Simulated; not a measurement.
# Na on BN (001)

Aim: for BN, cut and relax a (001) slab, then compare the adsorption sites of Na.

Computed with an electronic-structure code (DFT PBE+D3(BJ), scalar-relativistic, plane waves, PAW, unless a step's input says otherwise).

1 further run of the same task is left out (set aside as unsound or not needed).

### 1 The starting structure

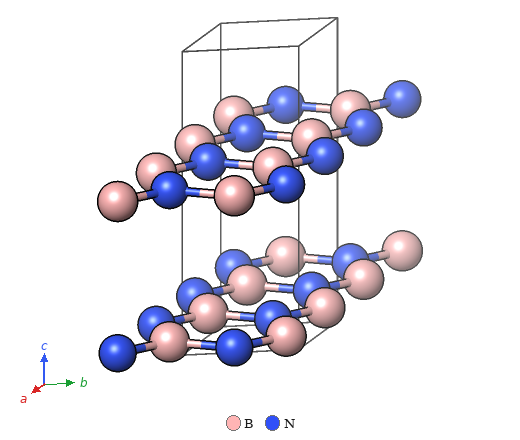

The starting structure, seen slightly off an axis (boron pink, nitrogen blue). 4×2×1 cells are drawn.

As a file:

```cif
data_structure
_symmetry_space_group_name_H-M 'P 1'
_symmetry_Int_Tables_number 1
_cell_length_a 2.5064
_cell_length_b 2.5064
_cell_length_c 6.6168
_cell_angle_alpha 90.000
_cell_angle_beta 90.000
_cell_angle_gamma 120.000
_cell_volume 36.00
loop_
_atom_site_label
_atom_site_type_symbol
_atom_site_fract_x
_atom_site_fract_y
_atom_site_fract_z
_atom_site_occupancy
B1 B 0.33333 0.66667 0.25000 1
B2 B 0.66667 0.33333 0.75000 1
N1 N 0.33333 0.66667 0.75000 1
N2 N 0.66667 0.33333 0.25000 1
```

This cell was relaxed beforehand with the same method: volume 9.00 Å³/atom, gap on the mesh 4.27 eV.

### 2 The slab

Planes are indexed in the bulk's conventional cell (P6_3/mmc (No. 194)), a = 2.506 Å, b = 2.506 Å, c = 6.617 Å, α = 90.00°, β = 90.00°, γ = 120.00°.

A (001) slab, 9.9 Å thick as cut, with 17 Å of vacuum, in a 2×2 surface cell; its outer planes are BN (top) and BN (bottom).

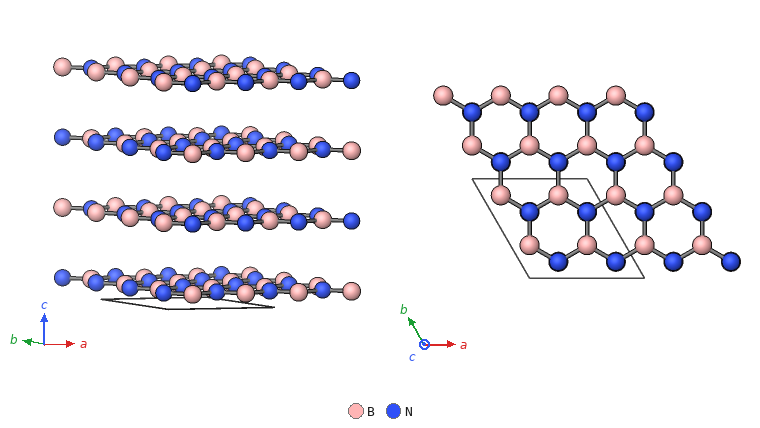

The slab as cut, seen from the side (left, normal up) and from above (right); boron pink, nitrogen blue. 2×2 surface cells are drawn, with atoms on the cell's edges repeated; the outline under the slab is one cell, and the vacuum is left out.

### 3 Relaxing the clean slab

Input file input.yaml:

```yaml
crystal:
  lattice:
    - [5.0128762177, 0.0, 0.0]
    - [-2.5064381088, 4.3412781505, 0.0]
    - [0.0, 0.0, 26.9252735792]
  atoms:
    - { symbol: B, position: [0.3333333333, 0.1666666667, 0.3156885287] }
    - { symbol: B, position: [0.3333333333, 0.6666666667, 0.3156885287] }
    - { symbol: B, position: [0.8333333333, 0.1666666667, 0.3156885287] }
    - { symbol: B, position: [0.8333333333, 0.6666666667, 0.3156885287] }
    - { symbol: "N", position: [0.1666666667, 0.3333333333, 0.3156885287] }
    - { symbol: "N", position: [0.1666666667, 0.8333333333, 0.3156885287] }
    - { symbol: "N", position: [0.6666666667, 0.3333333333, 0.3156885287] }
    - { symbol: "N", position: [0.6666666667, 0.8333333333, 0.3156885287] }
    - { symbol: B, position: [0.1666666667, 0.3333333333, 0.4385628429] }
    - { symbol: B, position: [0.1666666667, 0.8333333333, 0.4385628429] }
    - { symbol: B, position: [0.6666666667, 0.3333333333, 0.4385628429] }
    - { symbol: B, position: [0.6666666667, 0.8333333333, 0.4385628429] }
    - { symbol: "N", position: [0.3333333333, 0.1666666667, 0.4385628429] }
    - { symbol: "N", position: [0.3333333333, 0.6666666667, 0.4385628429] }
    - { symbol: "N", position: [0.8333333333, 0.1666666667, 0.4385628429] }
    - { symbol: "N", position: [0.8333333333, 0.6666666667, 0.4385628429] }
    - { symbol: B, position: [0.3333333333, 0.1666666667, 0.5614371571] }
    - { symbol: B, position: [0.3333333333, 0.6666666667, 0.5614371571] }
    - { symbol: B, position: [0.8333333333, 0.1666666667, 0.5614371571] }
    - { symbol: B, position: [0.8333333333, 0.6666666667, 0.5614371571] }
    - { symbol: "N", position: [0.1666666667, 0.3333333333, 0.5614371571] }
    - { symbol: "N", position: [0.1666666667, 0.8333333333, 0.5614371571] }
    - { symbol: "N", position: [0.6666666667, 0.3333333333, 0.5614371571] }
    - { symbol: "N", position: [0.6666666667, 0.8333333333, 0.5614371571] }
    - { symbol: B, position: [0.1666666667, 0.3333333333, 0.6843114713] }
    - { symbol: B, position: [0.1666666667, 0.8333333333, 0.6843114713] }
    - { symbol: B, position: [0.6666666667, 0.3333333333, 0.6843114713] }
    - { symbol: B, position: [0.6666666667, 0.8333333333, 0.6843114713] }
    - { symbol: "N", position: [0.3333333333, 0.1666666667, 0.6843114713] }
    - { symbol: "N", position: [0.3333333333, 0.6666666667, 0.6843114713] }
    - { symbol: "N", position: [0.8333333333, 0.1666666667, 0.6843114713] }
    - { symbol: "N", position: [0.8333333333, 0.6666666667, 0.6843114713] }
basis:
  ecutwfc: 420
kpoints:
  mp_grid: { grid: [6, 6, 1] }
hamiltonian:
  xc: pbe
  dispersion: d3bj
scf:
  occupations: { method: gaussian, width: 0.05 }
output:
  forces: true
  eigenvalues: true
  write_density: true
  write_potential: true
  elf: true
  volumetric_format: npy
relax:
  adjacent_minimum: "off"
  f_tol: 0.03
  max_steps: 70
  constraints: [{ sites: [0, 1, 2, 3, 4, 5, 6, 7, 8, 9, 10, 11, 12, 13, 14, 15] }]
efield:
  axis: 3
  dipole_correction: true
  ramp_width: 0.04
```

Command:

```sh
dft run input.yaml --threads 4 --pin off --max-ram 10240MiB --backend cpu --events-out ev --progress --plain --runs-dir out
```

The program printed:

```text
Warning: RAYON_NUM_THREADS=4 ignored (pool sized by the plan → 4); use --threads N
Engine: dft, x86_64-unknown-linux-gnu
Pseudopotentials: kind: paw
Pseudopotential: B, paw, valence charge 3, recommended cutoff 420 eV (normal), B.paw
Pseudopotential: N, paw, valence charge 5, recommended cutoff 420 eV (normal), N.paw
Functional definition: PBE
  parameter kappa = 0.804
  parameter beta = 0.06672455060314922
  exchange = pbe_x(kappa = kappa, mu = beta*pi^2/3)
  correlation = pbe_c(beta = beta)
Crystal: 32 atoms, lattice volume = 585.956 Å³
Basis set: ecut = 420 eV, 11471 PW (Γ), exchange–correlation on 72×72×360 points (8 copies of the dense FFT grid, shifted against one another)
Bands: 96, of which v1, the nominal top of the filled ones, is band 64 counted from 1 (63 counted from 0)
Symmetry: 24 space group operations
k-points: 7 of 36 (time reversal used)
Non-local potential: B, projectors of the file, l = 0: 2, l = 1: 2, l = 2: 1
Non-local potential: N, projectors of the file, l = 0: 2, l = 1: 2, l = 2: 1
PAW form: soft (Blöchl's): semilocal exchange-correlation on the pseudo side does not see the compensation charge
PAW one-centre angular grid: B, 110 points (default); XC on 64 Gauss nodes
PAW one-centre angular grid: N, 110 points (default); XC on 64 Gauss nodes
Initial density: superposition of atomic densities (neutral atoms: chi_scale 0, normalization atom), corrected by the library's trained network
Initial wavefunctions: pseudopotential atomic-orbital guess
Functional: x = pbe(κ = 0.804, μ = 0.2195149727645171), c = pbe(β = 0.06672455060314922)
SCF iter   1: F=—  HF=-8682.496022 eV  |F-HF|=—  |Δ(HF+E_count)|=         —  Δρ=1.54e-3  dr2=1.24e-2  ethr=1.77e-3  p=0.000 e·Å  D=4.60e-14 V/Å  ΔV_dip=-0.00 eV  dr2_dipole=1.88e-9  V_vac-E_F(+/−)=3.38/3.38 eV  ⟨swp⟩=13.1  Hψ=4769  notcnv=0  defer=71
efield: sawtooth ramp at fractional position 0.9800 (placed from the atoms, in the widest stretch of the axis that holds none; the zero of the levels goes with the place), width 0.0400; the density the first Hamiltonian is built on has a dipole p = 0.000 e·Å; the dipole correction subtracts the counter field D = 4.60e-14 V/Å, which shifts the + side's vacuum level by -0.00 eV against the − side's; the planar-averaged density in the ramp window peaks in size at 5.9e-5 e/Å³
preconditioner: auto → Resta (q_TF=auto, 2.117 Å⁻¹)  ε∞=2.4  [insulator: Δε(μ)=4.339 eV  Ē_g=14.900 eV  σ=0.050 eV  W_gap=1.00  n_scr=96 (ndim 8)  ℏωp=17.4 eV  f_vac=0.503  D(μ)=0.00/eV (n_scr^D=0)  ε∞_Penn≈2.4  vacuum switching on, ρ_ref=1.6e-2 e/Å³]
SCF iter   2: F=—  HF=-8682.497744 eV  |F-HF|=—  |Δ(HF+E_count)|=   1.72e-3  Δρ=8.47e-4  dr2=2.39e-3  ethr=9.72e-6  p=-0.000 e·Å  D=-2.36e-5 V/Å  ΔV_dip=0.00 eV  dr2_dipole=9.70e-11  V_vac-E_F(+/−)=3.55/3.55 eV  ⟨swp⟩=2.3  Hψ=1179  notcnv=0  defer=124
SCF iter   3: F=—  HF=-8682.500598 eV  |F-HF|=—  |Δ(HF+E_count)|=   2.85e-3  Δρ=2.15e-4  dr2=1.91e-4  ethr=1.87e-6  p=0.000 e·Å  D=2.88e-7 V/Å  ΔV_dip=-0.00 eV  dr2_dipole=1.93e-10  V_vac-E_F(+/−)=3.68/3.68 eV  ⟨swp⟩=2.0  Hψ=906  notcnv=0  defer=124
iter 4 did not close the SCF: its close was put off for the readings that it lacked (scf_convergence_deferred on its scf_iter line)
SCF iter   4: F=-8682.500687 eV  HF=-8682.500667 eV  |F-HF|=2.03e-5  |Δ(HF+E_count)|=   6.87e-5  Δρ=8.19e-5  dr2=2.01e-5  ethr=1.50e-7  p=0.000 e·Å  D=1.75e-6 V/Å  ΔV_dip=-0.00 eV  dr2_dipole=1.85e-14  V_vac-E_F(+/−)=3.69/3.69 eV  ⟨swp⟩=2.0  Hψ=1012  notcnv=0  defer=144
iter 5 did not close the SCF: its close was put off for the readings that it lacked (scf_convergence_deferred on its scf_iter line)
SCF iter   5: F=-8682.500694 eV  HF=-8682.500689 eV  |F-HF|=5.31e-6  |Δ(HF+E_count)|=   2.19e-5  Δρ=2.20e-5  dr2=1.76e-6  ethr=1.57e-8  p=0.000 e·Å  D=9.21e-7 V/Å  ΔV_dip=-0.00 eV  dr2_dipole=7.15e-12  V_vac-E_F(+/−)=3.69/3.69 eV  ⟨swp⟩=2.0  Hψ=949  notcnv=0  defer=152
SCF iter   6: F=-8682.500695 eV  HF=-8682.500694 eV  |F-HF|=5.21e-7  |Δ(HF+E_count)|=   5.33e-6  Δρ=5.16e-6  dr2=1.27e-7  ethr=1.37e-9  p=-0.000 e·Å  D=-9.24e-8 V/Å  ΔV_dip=0.00 eV  dr2_dipole=9.03e-13  V_vac-E_F(+/−)=3.69/3.69 eV  ⟨swp⟩=24.6  Hψ=6761  notcnv=0
SCF 1 converged in 6 iterations: F = -8682.500695 eV  dr2 = 1.27e-7
relax step   1: F+E_penalty+E_count = -8682.50069454 eV  Δ(F+E_penalty+E_count) = +0.000e0 eV  max|allowed force component| = 2.848e-2 eV/Å  Δτ_max = 0.0000 Å  (6 SCF iters, dr2 threshold 2.25e-5 eV, accepted)
[... 4 lines left out ...]
efield: sawtooth ramp at fractional position 0.9800 (handed on by an earlier solve), width 0.0400; the density the first Hamiltonian is built on has a dipole p = -0.000 e·Å; the dipole correction subtracts the counter field D = -9.24e-8 V/Å, which shifts the + side's vacuum level by +0.00 eV against the − side's; the planar-averaged density in the ramp window peaks in size at 1.5e-6 e/Å³
[... 7 lines left out ...]
SCF 2 converged in 5 iterations: F = -8682.500695 eV  dr2 = 4.35e-11
relax step   2: F+E_penalty+E_count = -8682.50069458 eV  Δ(F+E_penalty+E_count) = -3.707e-8 eV  max|allowed force component| = 2.856e-2 eV/Å  Δτ_max = 0.0000 Å  (5 SCF iters, accepted)
WARN: The output density's exchange-correlation potential varies sharply where the density is thin. Do not read a vacuum level from v_tot or v_xc, or from such a field of the output density. On a cell that repeats whose density bears no net charge and no dipole along the vacuum's axis use v_es (v_loc + v_h of the components); under efield.dipole_correction with no amplitude use v_es + v_field, which holds any external_charges[].barrier, or the levels of the report's work_function block, which leave it out; under a non-zero efield.amplitude the vacuum is tilted and has no level; on a cell that repeats and bears such a dipole with no correction it is tilted too, and efield.dipole_correction with no amplitude gives each side of its ramp a level where efield: is served; in a cell that repeats whose density bears a net charge (total_charge, or a fill off its count) it is curved and has none; of a slab under crystal.periodic whose density bears no net charge use v_es, which has a level on each side, short of where the two are joined; of another it falls or rises all the way out and has none; of a slab beside external_charges read slab_vacuum_level instead, which it has where they leave it neutral. The grid or the basis barely resolves most such structure, and the values can differ between equally converged runs; as a rule a tighter scf.convergence.dr2_threshold does not remove it. Where the density itself ripples (under the LDA too) a higher basis.ecutwfc lessens it. The files hold the spikes' plane waves up to the density's cutoff. Files: v_tot_of_output_density and the like, and their columns of v_z.tsv (output.write_potential); v_xc_of_output_density and the like, and their columns of v_comp_z.tsv (output.write_potential_components). Measured: with its Gaussian average of σ = 0.25 Å subtracted twice, the exchange-correlation potential is over 0.1 eV at 540 of the grid points where the equally averaged density (valence and model cores) is under 1e-3 e/Å³, and 0.568 eV at the most among them, at an averaged density of 1.7e-7 e/Å³. The input density's (outcome.potential() and, of a run that writes arrays, v_tot and v_xc) is over 0.1 eV, so measured, at 360 points of its own thin density, 0.656 eV at the most. See output.write_potential in the manual, Limitations
SCF converged after 5 iterations
Free energy (F): -8682.500695 eV
Harris-Foulkes:  -8682.500695 eV  (|F-HF|=6.84e-10)
Internal energy: -8682.500695 eV  (E = F + TS)
E sigma→0 (E₀):  -8682.500695 eV
Fermi energy:    1.530471 eV
Dipole field:    D = -0.000000 V/Å  (p = -0.000000 e·Å, saw-weighted, corrected)
Work function:   Φ+ = 3.6932 eV   Φ− = 3.6932 eV
Levels:          The Fermi level and band energies are counted from a zero that moves with the ramp; work functions are not
--- Per-component energies (eV) ---
  E_band       = -991.695298
  E_kinetic    = 2932.290448
  E_local      = -88633.397545  (includes V_loc(G=0)·N_el)
  E_nonlocal   = 924.722656
  E_hartree    = 42989.699470
  E_xc         = -1474.673418
  E_vxc        = -1829.474192  (∫ρ·V_xc dr)
  E_paw        = -3308.866725  (= ΣΔE_a)
  E_vpaw       = -365.237541  (= ΣTr[D̂ρ^β])
  E_aug_tail   = 0.001622  (compensation charges beyond the density's cutoff)
  E_efield     = 0.000000  (sawtooth field / dipole correction)
  E_vefield    = 0.000000  (∫n·V_field dr)
  E_ewald      = 37891.678648
  E_disp       = -3.955850  (pairwise vdW)
  E_smearing   = -0.000000  (= −TS)
  E_closure    = -0.000000  (closes the sum)
  Σ components = -8682.500695   (vs F -8682.500695, Δ=0.00e0)
--- Forces (eV/Å), atoms counted from 1 ---
  atom   1  B     -0.00000000    -0.00000000     0.02104495
  atom   2  B     -0.00000000    -0.00000000     0.02104495
  atom   3  B     -0.00000000    -0.00000000     0.02104495
  atom   4  B     -0.00000000    -0.00000000     0.02104495
  atom   5  N      0.00000000    -0.00000000    -0.02855971
  atom   6  N      0.00000000    -0.00000000    -0.02855971
  atom   7  N      0.00000000    -0.00000000    -0.02855971
  atom   8  N      0.00000000    -0.00000000    -0.02855971
  atom   9  B      0.00000000     0.00000000     0.00328329
  atom  10  B      0.00000000     0.00000000     0.00328329
  atom  11  B      0.00000000     0.00000000     0.00328329
  atom  12  B      0.00000000     0.00000000     0.00328329
  atom  13  N     -0.00000000    -0.00000000     0.00218483
  atom  14  N     -0.00000000    -0.00000000     0.00218483
  atom  15  N     -0.00000000    -0.00000000     0.00218483
  atom  16  N     -0.00000000     0.00000000     0.00218483
  atom  17  B     -0.00000000    -0.00000000    -0.00328328
  atom  18  B     -0.00000000    -0.00000000    -0.00328328
  atom  19  B     -0.00000000    -0.00000000    -0.00328328
  atom  20  B     -0.00000000    -0.00000000    -0.00328328
  atom  21  N      0.00000000     0.00000000    -0.00218483
  atom  22  N      0.00000000     0.00000000    -0.00218483
  atom  23  N      0.00000000     0.00000000    -0.00218483
  atom  24  N      0.00000000    -0.00000000    -0.00218483
  atom  25  B      0.00000000     0.00000000    -0.02104495
  atom  26  B      0.00000000     0.00000000    -0.02104495
  atom  27  B      0.00000000     0.00000000    -0.02104495
  atom  28  B      0.00000000     0.00000000    -0.02104495
  atom  29  N     -0.00000000     0.00000000     0.02855972
  atom  30  N     -0.00000000     0.00000000     0.02855972
  atom  31  N     -0.00000000     0.00000000     0.02855972
  atom  32  N     -0.00000000     0.00000000     0.02855972
  max |Σ_I F_I| component: 7.85e-8 eV/Å
--- Band table (eV; the first three rows and the last of 7) ---
[... 4 lines left out ...]
--- Relaxed structure (2 steps of the walk, 2 accepted, 0 SCFs on fresh bases) ---
  F+E_penalty+E_count = -8682.50069458 eV   max|allowed force component| = 2.856e-2 eV/Å
  atoms:
    - { symbol: B, position: [0.3333333333333334, 0.16666666666666666, 0.3156885287] }
    - { symbol: B, position: [0.33333333333333337, 0.6666666666666666, 0.3156885287] }
    - { symbol: B, position: [0.8333333333333333, 0.16666666666666663, 0.3156885287] }
    - { symbol: B, position: [0.8333333333333334, 0.6666666666666666, 0.3156885287] }
    - { symbol: N, position: [0.16666666666666663, 0.33333333333333337, 0.3156885287] }
    - { symbol: N, position: [0.16666666666666657, 0.8333333333333334, 0.3156885287] }
    - { symbol: N, position: [0.6666666666666665, 0.33333333333333337, 0.3156885287] }
    - { symbol: N, position: [0.6666666666666665, 0.8333333333333333, 0.3156885287] }
    - { symbol: B, position: [0.16666666666666663, 0.33333333333333337, 0.4385628429] }
    - { symbol: B, position: [0.16666666666666657, 0.8333333333333334, 0.4385628429] }
    - { symbol: B, position: [0.6666666666666665, 0.33333333333333337, 0.4385628429] }
    - { symbol: B, position: [0.6666666666666665, 0.8333333333333333, 0.4385628429] }
    - { symbol: N, position: [0.3333333333333334, 0.16666666666666666, 0.4385628429] }
    - { symbol: N, position: [0.33333333333333337, 0.6666666666666666, 0.4385628429] }
    - { symbol: N, position: [0.8333333333333333, 0.16666666666666663, 0.4385628429] }
    - { symbol: N, position: [0.8333333333333334, 0.6666666666666666, 0.4385628429] }
    - { symbol: B, position: [0.3333333333333334, 0.16666666666666666, 0.5614371571] }
    - { symbol: B, position: [0.33333333333333337, 0.6666666666666666, 0.5614371571] }
    - { symbol: B, position: [0.8333333333333333, 0.16666666666666663, 0.5614371571] }
    - { symbol: B, position: [0.8333333333333334, 0.6666666666666666, 0.5614371571] }
    - { symbol: N, position: [0.16666666666666663, 0.33333333333333337, 0.5614371571] }
    - { symbol: N, position: [0.16666666666666657, 0.8333333333333334, 0.5614371571] }
    - { symbol: N, position: [0.6666666666666665, 0.33333333333333337, 0.5614371571] }
    - { symbol: N, position: [0.6666666666666665, 0.8333333333333333, 0.5614371571] }
    - { symbol: B, position: [0.16666666666666663, 0.33333333333333337, 0.6843114713] }
    - { symbol: B, position: [0.16666666666666657, 0.8333333333333334, 0.6843114713] }
    - { symbol: B, position: [0.6666666666666665, 0.33333333333333337, 0.6843114713] }
    - { symbol: B, position: [0.6666666666666665, 0.8333333333333333, 0.6843114713] }
    - { symbol: N, position: [0.3333333333333334, 0.16666666666666666, 0.6843114713] }
    - { symbol: N, position: [0.33333333333333337, 0.6666666666666666, 0.6843114713] }
    - { symbol: N, position: [0.8333333333333333, 0.16666666666666663, 0.6843114713] }
    - { symbol: N, position: [0.8333333333333334, 0.6666666666666666, 0.6843114713] }
```

It took 19 s on 4 threads of Intel Xeon 6975P-C (Granite Rapids), shared host; peak memory 1.5 GiB.

Step by step:

| step | energy from step 1 (eV/cell) | largest force component (eV/Å) |
| --- | --- | --- |
| 1 | 0.0000 | 0.0285 |
| 2 | 0.0000 | 0.0286 |

Step 1 is the start.

The cell repeats along c, and a dipole correction in the vacuum removes the field between the copies.

Atoms 1, 2, 3, 4, 5, 6, 7, 8, 9, 10, 11, 12, 13, 14, 15, 16, counted from 1, stay fixed.

This gives gap on the mesh 4.33 eV; ionisation potential 5.86 eV; electron affinity 1.53 eV.

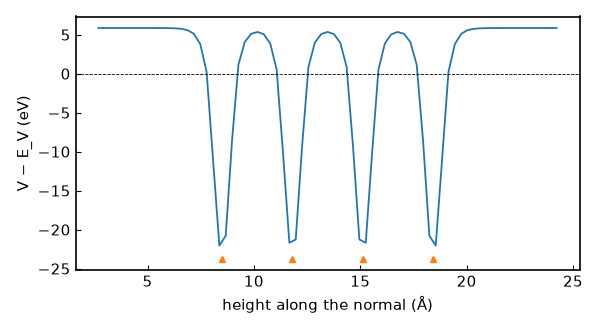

Plane-averaged electrostatic potential energy of an electron across the slab, counted from the valence-band top; triangles mark the atomic planes. The flat parts are the vacuum levels.

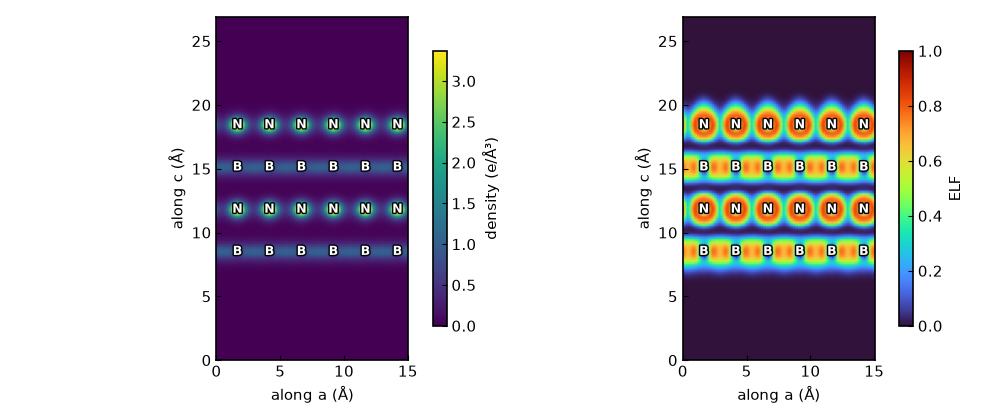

Density (left) and ELF (right) in a lattice plane of the grid's cell (edges 5.01 and 26.93 Å, at 0.167 of the third edge), which holds B and N. Only atoms in the plane are labelled. Both are smooth fields of the valence electrons: close to the nuclei they are not physical.

Maxima of ELF outside the ion cores: 0.92 on the N–B line, 0.7 Å from N.

(Continued in part 2 of 3.)
